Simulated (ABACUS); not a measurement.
## Band-structure run of Au

The run: band-structure run of Au (Fm-3m, 1 atom in the cell). Method and program: Kohn-Sham DFT of a periodic cell, r2SCAN, SG15 ONCV 1.2 PBE, no spin polarisation (ABACUS 3.10.1).

The structure derives from an entry of the Crystallography Open Database. It belongs to a series of runs on one base structure; here: bands on the converged density.

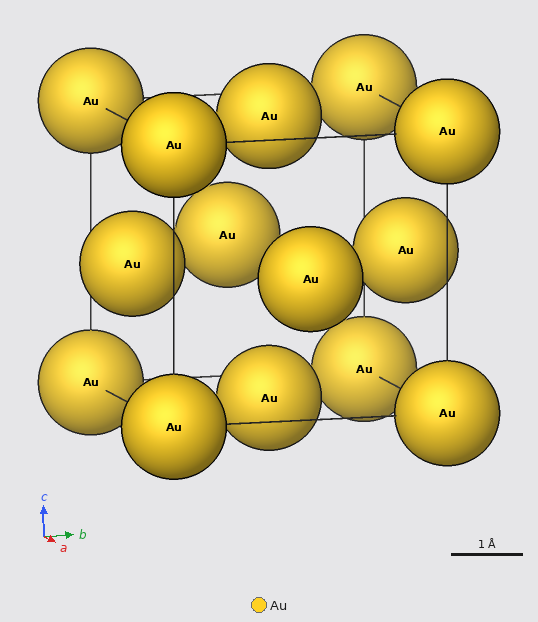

Figure 1. The input geometry (spheres-only view of the cell 4 times as large as that of the calculation, set on its symmetry axes, seen slightly off an axis).

**Input**
```
INPUT_PARAMETERS
suffix              Au
calculation         nscf
basis_type          lcao
pseudo_dir          ./
orbital_dir         ./
symmetry            -1
dft_functional      MGGA_X_R2SCAN+MGGA_C_R2SCAN
ecutwfc             100.0
pseudo_rcut         10
nspin               1
nbands              20
ks_solver           scalapack_gvx
smearing_method     fd
smearing_sigma      0.00367493
scf_thr             1e-07
scf_nmax            100
mixing_type         broyden
mixing_beta         0.7
mixing_tau          1
init_chg            file
out_band            1
```

**File STRU**
```
ATOMIC_SPECIES
Au 196.9666 Au_ONCV_PBE-1.2.upf

NUMERICAL_ORBITAL
Au_confined-atom_7au_3s2p2d1f.orb

LATTICE_CONSTANT
1.8897261246

LATTICE_VECTORS
2.8779246000 0.0000000000 0.0000000000
1.4389623000 2.4923558138 0.0000000000
1.4389623000 0.8307852713 2.3498155961

ATOMIC_POSITIONS
Direct

Au
0.0
1
0.0000000000 0.0000000000 0.0000000000 1 1 1
```

**File KPT**
```
K_POINTS
12
Line
0.00000000 0.00000000 0.00000000 10 // G
0.50000000 0.00000000 0.50000000 10 // X
0.50000000 0.25000000 0.75000000 10 // W
0.37500000 0.37500000 0.75000000 10 // K
0.00000000 0.00000000 0.00000000 10 // G
0.50000000 0.50000000 0.50000000 10 // L
0.62500000 0.25000000 0.62500000 10 // U
0.50000000 0.25000000 0.75000000 10 // W
0.50000000 0.50000000 0.50000000 10 // L
0.37500000 0.37500000 0.75000000 1 // K
0.62500000 0.25000000 0.62500000 10 // U
0.50000000 0.00000000 0.50000000 1 // X
```

Run as:
```bash
OMP_NUM_THREADS=1 mpirun -np 4 abacus > log
```

**Log**
```
ABACUS v3.10.1

               Atomic-orbital Based Ab-initio Computation at UStc

 ------------------------------------------------------------------------------------

 READING GENERAL INFORMATION
                           global_out_dir = OUT.Au/
                           global_in_card = INPUT
                               pseudo_dir = ./
                              orbital_dir = ./
                                    DSIZE = 4
                                    GSIZE = 1

 READING UNITCELL INFORMATION
                                    ntype = 1
                  lattice constant (Bohr) = 1.88973
              lattice constant (Angstrom) = 1

 READING ATOM TYPE 1
                               atom label = Au
                      L=0, number of zeta = 3
                      L=1, number of zeta = 2
                      L=2, number of zeta = 2
                      L=3, number of zeta = 1
             number of atom for this type = 1

                        TOTAL ATOM NUMBER = 1
DIRECT COORDINATES
    atom                   x                   y                   z     mag                  vx                  vy                  vz
taud_Au1            0.0000000000        0.0000000000        0.0000000000  0.0000        0.0000000000        0.0000000000        0.0000000000

                          Volume (Bohr^3) = 113.742
                             Volume (A^3) = 16.8548

 Lattice vectors: (Cartesian coordinate: in unit of a_0)
             +2.87792                  +0                  +0
             +1.43896            +2.49236                  +0
             +1.43896           +0.830785            +2.34982
 Reciprocal vectors: (Cartesian coordinate: in unit of 2 pi/a_0)
            +0.347473           -0.200613           -0.141855
                   -0           +0.401227           -0.141855
                   +0                  -0           +0.425565
 The esolver type has been set to : ksdft_lcao

                PAO radial cut off (Bohr) = 10

 Read in pseudopotential file is Au_ONCV_PBE-1.2.upf
                     pseudopotential type = NC
          exchange-correlation functional = PBE
                 nonlocal core correction = 0
                        valence electrons = 19
                                     lmax = 3
                           number of zeta = 0
                     number of projectors = 8
                           L of projector = 0
                           L of projector = 0
                           L of projector = 1
                           L of projector = 1
                           L of projector = 2
                           L of projector = 2
                           L of projector = 3
                           L of projector = 3
 XC functional updated to : MGGA_X_R2SCAN+MGGA_C_R2SCAN
          exchange-correlation functional = MGGA_X_R2SCAN+MGGA_C_R2SCAN
     initial pseudo atomic orbital number = 0

 SETUP THE ELECTRONS NUMBER
            electron number of element Au = 19
      total electron number of element Au = 19
            AUTOSET number of electrons:  = 19
                           occupied bands = 10
                                   NLOCAL = 26
                                   NBANDS = 20
                                   NBANDS = 20
                                   NLOCAL = 26

%%%%%%%%%%%%%%%%%%%%%%%%%%%%%%%%%%%%%%%%%%%%%%%%%%%%%%%%%%%%%%%%%%%%%%%%%%%%%%%%%%%%%%%%%%%%%%%%%%%%%%%%%%
 Warning: the number of valence electrons in pseudopotential > 11 for Au: [Xe] 4f14 5d10 6s1
 Pseudopotentials with additional electrons can yield (more) accurate outcomes, but may be less efficient.
 If you're confident that your chosen pseudopotential is appropriate, you can safely ignore this warning.
%%%%%%%%%%%%%%%%%%%%%%%%%%%%%%%%%%%%%%%%%%%%%%%%%%%%%%%%%%%%%%%%%%%%%%%%%%%%%%%%%%%%%%%%%%%%%%%%%%%%%%%%%%

 SETUP THE PLANE WAVE BASIS
 energy cutoff for charge/potential (unit:Ry) = 400
            fft grid for charge/potential = [ 36, 36, 36 ]
                        fft grid division = [ 3, 3, 3 ]
        big fft grid for charge/potential = [ 12, 12, 12 ]
                                     nbxx = 432
                                     nrxx = 11664

 SETUP PLANE WAVES FOR CHARGE/POTENTIAL
                    number of plane waves = 15353
                         number of sticks = 817

 PARALLEL PW FOR CHARGE/POTENTIAL
     PROC   COLUMNS(POT)             PW
        1            205           3839
        2            204           3838
        3            204           3839
        4            204           3837
 --------------- sum -------------------
        4            817          15353
                            number of |g| = 201
                                  max |g| = 35.9797
                                  min |g| = 0.181106

----------- Double Check Mixing Parameters Begin ------------
mixing_type: broyden
mixing_beta: 0.7
mixing_gg0: 1
mixing_gg0_min: 0.1
mixing_ndim: 8
----------- Double Check Mixing Parameters End ------------

 SETUP K-POINTS
                                    nspin = 1
                                   nkstot = 102
K-POINTS DIRECT COORDINATES
 KPOINTS    DIRECT_X    DIRECT_Y    DIRECT_Z  WEIGHT
       1  0.00000000  0.00000000  0.00000000  1.0000
       2  0.05000000  0.00000000  0.05000000  1.0000
       3  0.10000000  0.00000000  0.10000000  1.0000
       4  0.15000000  0.00000000  0.15000000  1.0000
       5  0.20000000  0.00000000  0.20000000  1.0000
       6  0.25000000  0.00000000  0.25000000  1.0000
       7  0.30000000  0.00000000  0.30000000  1.0000
       8  0.35000000  0.00000000  0.35000000  1.0000
       9  0.40000000  0.00000000  0.40000000  1.0000
      10  0.45000000  0.00000000  0.45000000  1.0000
      11  0.50000000  0.00000000  0.50000000  1.0000
      12  0.50000000  0.02500000  0.52500000  1.0000
      13  0.50000000  0.05000000  0.55000000  1.0000
      14  0.50000000  0.07500000  0.57500000  1.0000
      15  0.50000000  0.10000000  0.60000000  1.0000
      16  0.50000000  0.12500000  0.62500000  1.0000
      17  0.50000000  0.15000000  0.65000000  1.0000
      18  0.50000000  0.17500000  0.67500000  1.0000
      19  0.50000000  0.20000000  0.70000000  1.0000
      20  0.50000000  0.22500000  0.72500000  1.0000
      21  0.50000000  0.25000000  0.75000000  1.0000
      22  0.48750000  0.26250000  0.75000000  1.0000
      23  0.47500000  0.27500000  0.75000000  1.0000
      24  0.46250000  0.28750000  0.75000000  1.0000
      25  0.45000000  0.30000000  0.75000000  1.0000
      26  0.43750000  0.31250000  0.75000000  1.0000
      27  0.42500000  0.32500000  0.75000000  1.0000
      28  0.41250000  0.33750000  0.75000000  1.0000
      29  0.40000000  0.35000000  0.75000000  1.0000
      30  0.38750000  0.36250000  0.75000000  1.0000
[... 72 further k points ...]

           k-point number in this process = 102
       minimum distributed K point number = 102

[... K-POINTS CARTESIAN COORDINATES: 102 rows ...]

[... K-POINTS DIRECT COORDINATES: 102 rows ...]

 SETUP PLANE WAVES FOR WAVE FUNCTIONS
     energy cutoff for wavefunc (unit:Ry) = 100
              fft grid for wave functions = [ 36, 36, 36 ]
                    number of plane waves = 2445
                         number of sticks = 241

 PARALLEL PW FOR WAVE FUNCTIONS
     PROC   COLUMNS(POT)             PW
        1             60            611
        2             61            613
        3             60            611
        4             60            610
 --------------- sum -------------------
        4            241           2445

 SET NONLOCAL PSEUDOPOTENTIAL PROJECTORS
 max number of nonlocal projetors among all species is 8

 -------------------------------------------
 NONSELF-CONSISTENT
 -------------------------------------------

 SETUP SEARCHING RADIUS FOR PROGRAM TO SEARCH ADJACENT ATOMS
                  longest orb rcut (Bohr) = 7
   longest nonlocal projector rcut (Bohr) = 3.18
                     search radius (Bohr) = 20.4
              searching radius is (Bohr)) = 20.4
         searching radius unit is (Bohr)) = 1.89
                         PeriodicBoundary = 1
                        Radius(unit:lat0) = 10.8
                                   glayer = [ 6, 6, 6 ]
                             glayer_minus = [ 5, 5, 5 ]

Find the coordinate range of the input atom(unit:lat0).
                                  min_tau = [ -28.8, -16.6, -11.7 ]
                                  max_tau = [ 28.8, 16.6, 11.7 ]
                                BoxNumber = [ 11, 11, 11 ]

 SETUP EXTENDED REAL SPACE GRID FOR GRID INTEGRATION
                          real space grid = [ 36, 36, 36 ]
                 big cell numbers in grid = [ 12, 12, 12 ]
             meshcell numbers in big cell = [ 3, 3, 3 ]
                        extended fft grid = [ 19, 19, 19 ]
                dimension of extened grid = [ 51, 51, 51 ]
                            UnitCellTotal = 125
              Atom number in sub-FFT-grid = 1
    Local orbitals number in sub-FFT-grid = 26
                                ParaV.nnr = 42081
                                 init_chg = file
 try to read charge from file
 Read in the charge density: OUT.Au//Au-CHARGE-DENSITY.restart
 try to read kinetic energy density from file
 Read in the kinetic energy density: OUT.Au//Au-TAU-DENSITY.restart

 LCAO ALGORITHM --------------- ION=   1  ELEC=   1--------------------------------
[... levels at 102 k points of this process ...]

 Density error is 0.00000000000
----------------------------------------------------------
     Energy           Rydberg                 eV
----------------------------------------------------------
 E_KohnSham     -274.5843090104      -3735.9111839341
 E_KS(sigma->0) -274.5842218864      -3735.9099985516
 E_Harris       -274.5843090104      -3735.9111839341
 E_band         -16.3003655278       -221.7778506615
 E_one_elec     -86.5552001722       -1177.6439138728
 E_Hartree      52.6192022172        715.9209743688
 E_xc           -25.4491605746       -346.2535931313
 E_Ewald        -215.1989762329      -2927.9322805338
 E_entropy(-TS) -0.0001742479        -0.0023707650
 E_descf        0.0000000000         0.0000000000
 E_exx          0.0000000000         0.0000000000
 E_Fermi        1.6885168890         22.9734508600
----------------------------------------------------------

 charge density convergence is achieved
 final etot is -3735.9111839 eV
 EFERMI = 22.973450860 eV

 STATE ENERGY(eV) AND OCCUPATIONS    NSPIN == 1
 1/102 kpoint (Cartesian) = 0.0000 0.0000 0.0000 (481 pws)
       1       -87.6980      0.0196078
       2       -37.8824      0.0196078
       3       -37.8824      0.0196078
       4       -37.8824      0.0196078
       5        10.4906      0.0196078
       6        15.8447      0.0196078
       7        15.8447      0.0196078
       8        15.8447      0.0196078
       9        17.4259      0.0196078
      10        17.4259      0.0196078
      11        36.4007        0.00000
      12        40.5845        0.00000
      13        40.5845        0.00000
      14        40.5845        0.00000
      15        50.6313        0.00000
      16        52.1624        0.00000
      17        52.1624        0.00000
      18        52.1624        0.00000
      19        52.5077        0.00000
      20        52.5077        0.00000

 2/102 kpoint (Cartesian) = 0.017374 -0.010031 0.014186 (482 pws)
       1       -87.6976      0.0196078
       2       -37.8882      0.0196078
       3       -37.8847      0.0196078
       4       -37.8847      0.0196078
       5        10.6139      0.0196078
       6        15.7805      0.0196078
       7        15.8999      0.0196078
       8        15.8999      0.0196078
       9        17.3568      0.0196078
      10        17.4527      0.0196078
      11        36.5562        0.00000
      12        40.3255        0.00000
      13        40.5097        0.00000
      14        40.5097        0.00000
      15        50.1965        0.00000
      16        50.1965        0.00000
      17        51.0160        0.00000
      18        51.2870        0.00000
      19        52.6506        0.00000
      20        54.6603        0.00000

 3/102 kpoint (Cartesian) = 0.034747 -0.020061 0.028371 (483 pws)
       1       -87.6963      0.0196078
       2       -37.9051      0.0196078
       3       -37.8914      0.0196078
       4       -37.8914      0.0196078
       5        10.9770      0.0196078
       6        15.5984      0.0196078
       7        16.0643      0.0196078
       8        16.0643      0.0196078
       9        17.1636      0.0196078
      10        17.5312      0.0196078
      11        37.0031        0.00000
      12        39.7208        0.00000
      13        40.1749        0.00000
      14        40.1749        0.00000
      15        48.3211        0.00000
      16        48.6132        0.00000
      17        48.6132        0.00000
      18        53.0666        0.00000
      19        53.0713        0.00000
      20        56.8586        0.00000

 4/102 kpoint (Cartesian) = 0.052121 -0.030092 0.042557 (487 pws)
       1       -87.6944      0.0196078
       2       -37.9311      0.0196078
       3       -37.9017      0.0196078
       4       -37.9017      0.0196078
       5        11.5561      0.0196078
       6        15.3262      0.0196078
       7        16.3332      0.0196078
       8        16.3332      0.0196078
       9        16.8912      0.0196078
      10        17.6560      0.0196078
      11        37.6878        0.00000
      12        39.0770        0.00000
      13        39.3540        0.00000
      14        39.3540        0.00000
      15        45.0568        0.00000
      16        47.9375        0.00000
      17        47.9375        0.00000
      18        53.7237        0.00000
      19        55.9130        0.00000
      20        58.7013        0.00000

 5/102 kpoint (Cartesian) = 0.069495 -0.040123 0.056742 (489 pws)
       1       -87.6918      0.0196078
       2       -37.9637      0.0196078
       3       -37.9148      0.0196078
       4       -37.9148      0.0196078
       5        12.2921      0.0196078
       6        15.0008      0.0196078
       7        16.6305      0.0196078
       8        16.6976      0.0196078
       9        16.6976      0.0196078
      10        17.8173      0.0196078
      11        38.0310        0.00000
      12        38.0310        0.00000
      13        38.5309        0.00000
      14        38.5901        0.00000
      15        41.7719        0.00000
      16        48.2687        0.00000
      17        48.2687        0.00000
      18        54.5824        0.00000
      19        56.4373        0.00000
      20        59.6598        0.00000

 6/102 kpoint (Cartesian) = 0.086868 -0.050153 0.070928 (489 pws)
       1       -87.6890      0.0196078
       2       -37.9994      0.0196078
       3       -37.9292      0.0196078
       4       -37.9292      0.0196078
       5        13.0398      0.0196078
       6        14.6602      0.0196078
       7        16.5625      0.0196078
       8        17.1415      0.0196078
       9        17.1415      0.0196078
      10        18.0016      0.0196078
      11        36.4581        0.00000
      12        36.4581        0.00000
      13        38.1103        0.00000
      14        38.8409        0.00000
      15        39.4392        0.00000
      16        49.4022        0.00000
      17        49.4022        0.00000
      18        54.3409        0.00000
      19        55.5999        0.00000
      20        61.1146        0.00000

[... levels at 96 further k points ...]

 --------------------------------------------
 !FINAL_ETOT_IS -3735.911183934106 eV
 --------------------------------------------

 Output bands in file: OUT.Au/BANDS_1.dat
```

**Standard output**
```
ABACUS v3.10.1
,Local thread limit: 96

               Atomic-orbital Based Ab-initio Computation at UStc

 dft_functional readin is: MGGA_X_R2SCAN+MGGA_C_R2SCAN
 dft_functional in pseudopot file is: PBE
 Please make sure this is what you need

%%%%%%%%%%%%%%%%%%%%%%%%%%%%%%%%%%%%%%%%%%%%%%%%%%%%%%%%%%%%%%%%%%%%%%%%%%%%%%%%%%%%%%%%%%%%%%%%%%%%%%%%%
 Warning: the number of valence electrons in pseudopotential > 11 for Au: [Xe] 4f14 5d10 6s1
 Pseudopotentials with additional electrons can yield (more) accurate outcomes, but may be less efficient.
 If you're confident that your chosen pseudopotential is appropriate, you can safely ignore this warning.
%%%%%%%%%%%%%%%%%%%%%%%%%%%%%%%%%%%%%%%%%%%%%%%%%%%%%%%%%%%%%%%%%%%%%%%%%%%%%%%%%%%%%%%%%%%%%%%%%%%%%%%%%

 UNIFORM GRID DIM        : 36 * 36 * 36
 UNIFORM GRID DIM(BIG)   : 12 * 12 * 12
func,idMGGA_X_R2SCAN 497
func,idMGGA_C_R2SCAN 498
 ---------------------------------------------------------
 ---------------------------------------------------------
 SPIN    KPOINTS         PROCESSORS  THREADS     NBASE
 1       102             4           4           26
 ---------------------------------------------------------
 Use Systematically Improvable Atomic bases
 ---------------------------------------------------------
 ELEMENT ORBITALS        NBASE       NATOM       XC
 Au      3s2p2d1f-7au    26          1
 ---------------------------------------------------------
 Initial plane wave basis and FFT box
 ---------------------------------------------------------
 -------------------------------------------
 NONSELF-CONSISTENT :
 -------------------------------------------
 START CHARGE      : file
 ITER       ETOT/eV          EDIFF/eV         DRHO         DKIN     TIME/s
 GV1     -3.73591118e+03   0.00000000e+00   0.0000e+00   0.0000e+00   0.79
```

**Results in brief**

- outcome: converged
- space group (tolerance 0.01 Å): Fm-3m (225)
- electrons treated: 19
- Fermi energy of the self-consistent step: 20.748 eV
- hardware: 4 threads of Intel Xeon (Sapphire Rapids), 16 GiB of memory available, shared host
- wall time: 1.3 s (CPU time 4.4 s)
- peak memory: 0.36 GiB

Points of doubt noted for this run: home made orbitals. Spin–orbit coupling is left out, which matters for Au.
